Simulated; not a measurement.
# Charge state −2 of V_Si in SiC (F-43m), part 2 of 2

Aim: the structure, spin and electronic states of V_Si in SiC (F-43m) with charge −2. The model is a cell of 54 host atoms with 1 Si taken out.

Plane-wave PAW DFT, r2SCAN; relaxation and single points of a defect supercell at fixed charge in a uniform background.

So far: The structure; Geometry, r2SCAN.

## Step 2: Geometry, r2SCAN (continued)

Level of this step: plane-wave PAW DFT, r2SCAN; relaxation of all atoms of a defect supercell at fixed charge in a uniform background; PAW set soft_1.

Step by step:

```
step  energy less that of the first step (eV)  largest force component (eV/Å)
   1                                   0.0000                          3.0088
   2                                  -1.9514                          1.4526
   3                                  -2.5418                          0.0886
   4                                  -2.5444                          0.0261
   5                                  -2.5444                          0.0233
   6                                  -2.5444                          0.0013
```

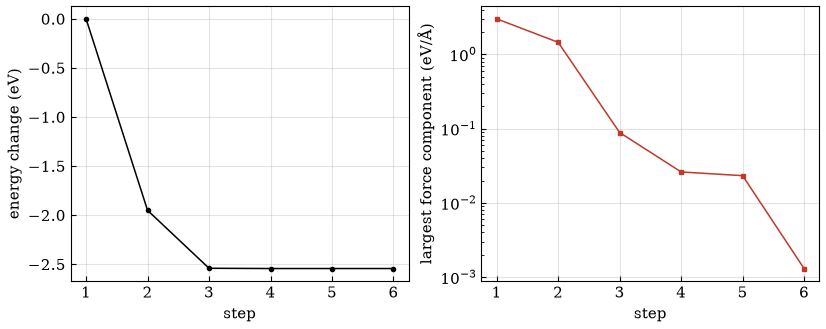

Energy and largest force along the relaxation.

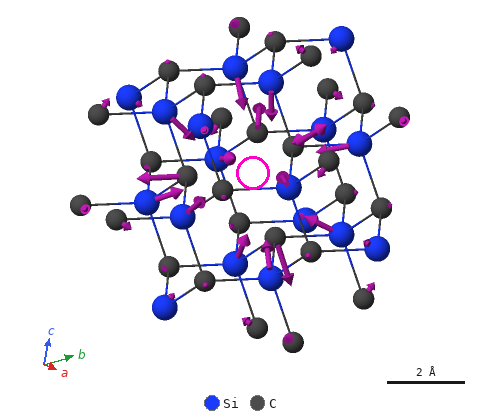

Displacements in the relaxation from the typed sites near the centre, exaggerated, the mean shift taken out; the longest in the cell stands for 0.06 Å. A ring marks the centre wherever it is empty.

The atoms that moved most (Å, from the sites as typed, ahead of the random displacement, the mean shift of all atoms taken out):

```
atom      dx      dy      dz  length
 C35   0.035   0.035   0.035   0.061
 C30  -0.032   0.030  -0.032   0.054
 C34  -0.032  -0.032   0.030   0.054
 C18   0.030  -0.032  -0.032   0.054
Si31  -0.029  -0.029   0.009   0.042
Si23  -0.029   0.009  -0.029   0.042
Si52   0.009  -0.029  -0.029   0.042
 Si5  -0.029   0.029  -0.006   0.042
```

The largest force component ends at 0.0013 eV/Å, within the tolerance of 0.02 eV/Å. The energy fell by 2.54 eV, counted from the randomly displaced start.

The atoms nearest to the centre after the run:

```
atom  distance (Å)
 C30         1.877
 C18         1.883
 C34         1.886
 C35         1.897
Si29         2.941
Si25         2.941
Si46         2.943
Si17         2.945
Si13         2.945
Si33         2.947
Si50         2.948
Si31         2.950
 Si5         2.951
Si52         2.952
Si21         2.953
Si23         2.956
```

## Step 3: Single point on the relaxed structure

This run also reports how far each state near the gap is spread, and the spin density at the nuclei.

qm2_M2.point/input.yaml reads:

```yaml
crystal:
  checkpoint: "../qm2_M2.relax.run"
  host: checkpoint
total_charge: -2
basis:
  ecutwfc: 500
  xc_grid: 2
hamiltonian:
  xc: r2scan
  pseudopotentials: { kind: paw, paw: { folder: soft_1 } }
kpoints:
  mp_grid: { grid: [2, 2, 2], shift: [0.5, 0.5, 0.5] }
magnetization:
  spin_polarized: true
  initial_magnetization: 2
  spin_locking: { lock_magnetization: hard }
scf:
  occupations: { method: fixed }
  max_iter: 80
output:
  forces: true
  eigenvalues: true
  charged_corrections:
    epsilon: 7.06
    static_epsilon: 10.43
    defect_position: [0.333333, 0.666667, 0.666667]
  eigenstates: { localisation: true }
  populations: true
  efg: {}
checkpoint:
  read: "../qm2_M2.relax.run"
  write: "../qm2_M2.point.run"
  compress: false
  write_wavefunctions: false
  write_every: 100000
```

Started as:

```
dft run input.yaml --threads 8 --pin off --max-ram 15073MiB --backend cpu --events-out ev --progress --plain --runs-dir out
```

Numbers of over 12 decimals in the logs are rounded to 6 here.

The program printed:

```text
[...]
Warning: the atoms were moved onto the symmetric positions of the space group found under crystal.symmetry.tolerance 1.0e-5 (fractional; [...]
Warning: at least one further symmetry operation maps every atom of the structure, as the run holds it, onto an atom to within 2.91e-5 (fractional), and is not used: no operation is sought that the atoms, as the run holds them, miss by more than 2.00e-5, [...]
[...]
Warning: checkpoint.read: the run can stay near the saved state's solution: 42 site(s) moved relative to the saved geometry (max |Δs| = 6.439e-6 fractional); [...]
crystal.checkpoint: the structure is that of <dir>, a `relax` run, at its step 6: its result, under r2scan at a charge of -2 e; 53 atoms read, 0 with a starting moment; crystal.structure_sha256 for this input is
[...]
Crystal: 53 atoms, lattice volume = 509.401 Å³
Basis set: ecut = 500 eV, 12939 PW (Γ), exchange–correlation on 144×144×144 points (8 copies of the dense FFT grid, shifted against one another)
Bands: 161, of which v1, the nominal top of the filled ones, is band 107 counted from 1 (106 counted from 0)
Symmetry: 2 space group operations
[...]
k-points: 3 of 8 (time reversal used)
[...]
Starting moments: Σ|m| = 2 μB on 53 of 53 sites; this step starts from the density that it was given
[...]
SCF iter   1: F=—  HF=-23393.391474 eV  |F-HF|=—  |Δ(HF+E_count)|=         —  Δρ=2.27e-6 (↑2.27e-6 ↓2.26e-6)  dr2=2.13e-8  dr2_τ=1.71e-8  dr2_m=1.96e-8  M=2.000 μB ∫|m|=2.220 μB  β_m=1.20  ethr=1.33e-7  ⟨swp⟩=4.7  Hψ=6503  notcnv=0  defer=305
eigensolver tolerance schedule: the retry pair's looser diagonalisation over-reported the residual by 13359.07 of it (diagonalisation noise at 1.35 of the residual, at the tolerance the schedule requests for it); [...]
[...]
SCF iter   2: F=—  HF=-23393.391749 eV  |F-HF|=—  |Δ(HF+E_count)|=   2.75e-4  Δρ=6.69e-7 (↑6.64e-7 ↓6.69e-7)  dr2=5.99e-9  dr2_τ=1.90e-10  dr2_m=8.22e-10  M=2.000 μB ∫|m|=2.220 μB  β_m=1.20  ethr=9.97e-12  ⟨swp⟩=17.2  Hψ=8515  notcnv=0  κ⁻¹=1.0e0(r=1)
SCF iter   3: F=-23393.391749 eV  HF=-23393.391749 eV  |F-HF|=4.95e-10  |Δ(HF+E_count)|=   1.58e-9  Δρ=3.81e-7 (↑3.81e-7 ↓3.80e-7)  dr2=3.08e-9  dr2_τ=1.12e-11  dr2_m=3.82e-12  M=2.000 μB ∫|m|=2.220 μB  ethr=2.80e-12  ⟨swp⟩=1.0  Hψ=1697  notcnv=0
SCF 1 converged in 3 iterations: F = -23393.391749 eV  dr2 = 3.08e-9
[...]
this state was not tested for a lower state beside it, because the mixer in use, unlike msr1, does not test its closes by its own steps (another_mixer; see scf.mixing.algorithm and scf.lower_state_search)
SCF converged after 3 iterations
Magnetization: 2.0000 μB (108.0000 up, 106.0000 down)
Absolute magnetization: 2.2253 μB (∫|ρ↑−ρ↓|, with the PAW one-centre terms)
[...]
Per-site moments (μB) at R_I (Å): [(-0.000198788, 0.753666), (0.000596896, 0.756879), (-0.000163719, 0.753743), [... 50 left out ...]
Free energy (F): -23393.391749 eV
[...]
Internal energy: -23393.391749 eV  (E = F + TS)
E sigma→0 (E₀):  -23393.391749 eV
Fermi energy:    11.737758 (↑ 11.056449, ↓ 11.737758) eV
[...]
--- Forces (eV/Å), atoms counted from 1 ---
  atom   1  Si    -0.00023176    -0.00008799    -0.00008799
  atom   2  C     -0.00014554     0.00008257     0.00008257
  [... 10 atoms left out ...]
  atom  13  Si     0.00004792     0.00078232    -0.00028641
  [... 3 atoms left out ...]
  atom  17  Si    -0.00068442     0.00008495     0.00008495
  atom  18  C      0.00008311    -0.00040660    -0.00040660
  [... 6 atoms left out ...]
  atom  25  Si    -0.00054504     0.00005708    -0.00006036
  [... 3 atoms left out ...]
  atom  29  Si    -0.00021917     0.00060038    -0.00007035
  atom  30  C      0.00058505    -0.00049918     0.00024413
  [... 2 atoms left out ...]
  atom  33  Si    -0.00021917    -0.00007035     0.00060038
  atom  34  C      0.00058505     0.00024413    -0.00049918
  atom  35  C     -0.00013740    -0.00023948    -0.00023948
  [... 10 atoms left out ...]
  atom  46  Si    -0.00016076     0.00000230    -0.00072021
  [... 7 atoms left out ...]
  max |Σ_I F_I| component: 4.05e-3 eV/Å
--- PAW observables at the nuclei: V_zz in 10²¹ V/m², potentials from the cell's mean, atoms counted from 1 ---
  [... 24 lines on atoms farther from the defect left out ...]
  atom  13  Si V_zz =    -2.287936   η = 0.0360   by run symmetry: allowed
            electrostatic potential = -1363.098475 V   contact ρ = 12850.653465 e/Å³   contact ρ_s (e/Å³): all electrons -0.150326, valence -0.140936
  [... 6 lines on atoms farther from the defect left out ...]
  atom  17  Si V_zz =    -2.221411   η = 0.0023   by run symmetry: allowed
[...]
atom  18  C  V_zz =    +1.468419   η = 0.0025   by run symmetry: allowed
[...]
atom  25  Si V_zz =    -2.287146   η = 0.0367   by run symmetry: allowed
[...]
atom  29  Si V_zz =    -2.220958   η = 0.0033   by run symmetry: allowed
[...]
atom  30  C  V_zz =    +1.469348   η = 0.0026   by run symmetry: allowed
[...]
atom  33  Si V_zz =    -2.220958   η = 0.0033   by run symmetry: allowed
[...]
atom  34  C  V_zz =    +1.469348   η = 0.0026   by run symmetry: allowed
[...]
atom  35  C  V_zz =    +1.316555   η = 0.0001   by run symmetry: allowed
[...]
atom  46  Si V_zz =    -2.287215   η = 0.0368   by run symmetry: allowed
[...]
--- Charged-cell corrections in eV (Makov–Payne, q = -2.000 e, ε = 7.060 of the electrons, 10.430 with the ions) ---
[...]
E_corr1          = +1.475243  (monopole, q²α_M/2εL)
  F Makov-Payne    = n/a  (the rows are of the electrons' constant alone; dft place-levels tells what screens the charge)
[...]
--- Band table (eV; the first three rows and the last of 6) ---
[...]
[... further k-points left out ...]
--- Löwdin populations: 53 sites ---
  site symbol       q [e]    m [muB]
     0     Si      2.9110    -0.0006
     1      C      5.0420     0.0009
  [... 10 atoms left out ...]
    12     Si      2.9192    -0.0162
  [... 3 atoms left out ...]
    16     Si      2.9171    -0.0135
    17      C      4.9361     0.4559
  [... 6 atoms left out ...]
    24     Si      2.9192    -0.0163
  [... 3 atoms left out ...]
    28     Si      2.9171    -0.0135
    29      C      4.9361     0.4561
  [... 2 atoms left out ...]
    32     Si      2.9171    -0.0135
    33      C      4.9361     0.4561
    34      C      4.9501     0.4197
  [... 10 atoms left out ...]
    45     Si      2.9192    -0.0163
  [... 7 atoms left out ...]
  spilling = 0.011298 (of n_electrons = 214.000000)
```

Elapsed: 51 s, on 8 threads of Arm Neoverse N1, shared host; peak memory 3.2 GiB; 6.5 min of CPU time.

States next to the filling edge at the first k-point, on the run's own zero (eigenstates.tsv). The participation number counts the atoms that a state is spread over, of 53; bands count from 0.

```
spin  band  energy (eV)  occupation  participation  largest share on  share
down   100        9.333        1.00           35.1               C18   0.05
down   101        9.475        1.00           32.1               C35   0.07
down   102        9.475        1.00           32.1               C35   0.07
down   103        9.891        1.00           37.3                C6   0.04
down   104        9.891        1.00           37.3               C47   0.04
down   105       11.738        1.00            4.6               C35   0.44
down   106       12.244        0.00            5.1               C18   0.40
down   107       12.244        0.00            5.1               C30   0.30
down   108       13.140        0.00           47.9              Si44   0.03
down   109       13.140        0.00           47.9              Si38   0.03
down   110       13.173        0.00           46.8               C35   0.04
  up   102        9.411        1.00           32.8               C35   0.06
  up   103        9.822        1.00           36.0               C47   0.04
  up   104        9.822        1.00           36.0               C22   0.04
  up   105       10.695        1.00            4.3               C35   0.46
  up   106       11.056        1.00            5.3               C30   0.30
  up   107       11.056        1.00            5.3               C18   0.39
  up   108       13.124        0.00           47.5              Si40   0.03
  up   109       13.124        0.00           47.7              Si44   0.03
  up   110       13.124        0.00           47.7               Si3   0.03
  up   111       13.947        0.00           45.8              Si40   0.03
  up   112       13.947        0.00           45.8              Si19   0.04
```

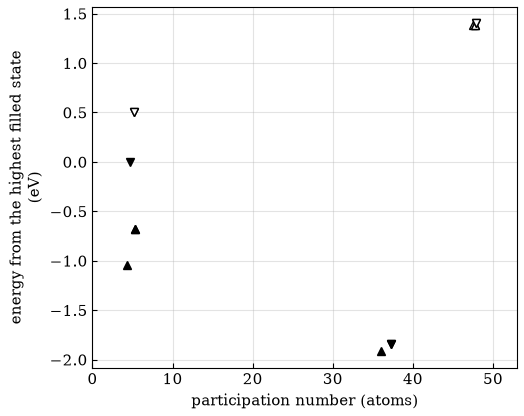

States next to the filling edge at the first k-point: energy against spread. Filled marks are occupied, open marks empty; triangles up and down are the spins.

Under r2SCAN at the first k-point of a 2×2×2 shifted mesh, the highest filled state is spin down, spread over 5 of 53 atoms, and the lowest empty one, 0.51 eV above it, is spin down, spread over 5 of 53 atoms.

Löwdin populations of the atoms near the centre, and their excess over far atoms of the same element, which can also hold differences between inequivalent host sites (the log counts sites from 0):

```
atom  distance from the centre (Å)  electrons  excess
 C30                          1.88      4.936  -0.105
 C18                          1.88      4.936  -0.105
 C34                          1.89      4.936  -0.105
 C35                          1.90      4.950  -0.091
Si29                          2.94      2.917   0.002
Si25                          2.94      2.919   0.005
Si46                          2.94      2.919   0.004
Si17                          2.94      2.917   0.002
```

The largest moments in the atoms' spheres: C34 0.24, C30 0.24, C18 0.24, C35 0.22, C20 0.04, C49 0.04 μB.

Isotropic hyperfine couplings from the contact spin densities (Fermi contact term with core polarisation, no dipolar part), the largest:

```
atom  isotope  distance from the centre (Å)  contact spin density (e/Å³)  A (MHz)
 C30      13C                          1.88                        0.739     61.6
 C34      13C                          1.89                        0.739     61.6
 C18      13C                          1.88                        0.739     61.6
 C35      13C                          1.90                        0.662     55.1
Si46     29Si                          2.94                       -0.150      9.9
Si50     29Si                          2.95                       -0.150      9.9
Si21     29Si                          2.95                       -0.150      9.9
Si25     29Si                          2.94                       -0.150      9.9
 Si5     29Si                          2.95                       -0.150      9.9
Si13     29Si                          2.95                       -0.150      9.9
```

From the caveats of place-levels on the r2SCAN run of this state at a 2×2×2 shifted mesh, each cut to its opening words:

- charge −2 (2 μB): it parts from the run that its charge is read beside by 2 carriers, of which the mean alone is read, by its potential at epsilon 7.06, taken for that of held [...]
- charge −2 (2 μB): a band-filling correction moves a carrier to the host's band edge, which changes its energy by -0.217 eV
- charge −2 (2 μB): its alignment with the host at atomic sites is doubtful: the mean over the far sites moves by +0.1374 eV from their farther parts to their nearer, more than [...]
- charge −2 (2 μB): flagged: stability check not made

## Step 4: Results

- charge: −2
- total moment: 2.00 μB, locked in the input
- energy gained in the first finished relaxation of this state as set up: 2.54 eV, from the randomly displaced start
- largest displacement from the ideal sites: 0.06 Å
- atoms nearest to the centre: C 1.88, C 1.88, C 1.89, C 1.90, Si 2.94, Si 2.94, Si 2.94, Si 2.94, Si 2.95, Si 2.95, Si 2.95, Si 2.95, Si 2.95, Si 2.95 Å
- highest filled state at the first k-point: spin down, spread over 5 of 53 atoms
- lowest empty state at the first k-point: 0.51 eV above it, spin down, spread over 5 of 53 atoms

At charge −2 the cell relaxes by 2.54 eV from its start (a figure that depends in part on that start) in its first finished relaxation; after the last one (r2SCAN) atoms stand up to 0.06 Å from the ideal sites; at the first k-point the highest filled state is spread over 5 of 53 atoms and the lowest empty one lies 0.51 eV above it. place-levels (r2SCAN) holds charge −2 at 2 μB (lowest) and 0 μB (0.55 eV over the lowest), and puts (−1/−2) at 1.75 eV (with band filling) above the valence top, with a gap of 1.64 eV. The energy fell by 2.544 eV from the randomly displaced start; against the sites as typed, C35 ends farthest off, by 0.06 Å, once the mean shift is taken out. Against a neutral run at the same places, place-levels reads the difference in charge as narrow (1.21 Å where it is widest against the cell, wide from 1.27 Å); the carrier so read can be that of either run. Under r2SCAN at a 2×2×2 shifted mesh, the place-levels run that reads this state adds a band-filling term of -0.22 eV, which it does where it finds carriers beyond a band edge of the host. Limits: the images are only 9.0 Å apart; r2SCAN makes the gap too small and tends to spread out bound carriers.

[Logs are printed without paths, hosts, clocks, repeated set-up lines and the standing remarks that a program may print on its own settings, such as how far it seeks lower states.]

[Hosts, paths, dates, database ids (printed as entryN), source tags and the programs' standing remarks are cut or masked in the printed files.]

[A defect's name tells the site on which it was built; relaxed atoms can leave that site.]

[For some hosts the program warned that the k-mesh of the response run may be too coarse for force constants and the static dielectric constant; such warnings are not shown here.]
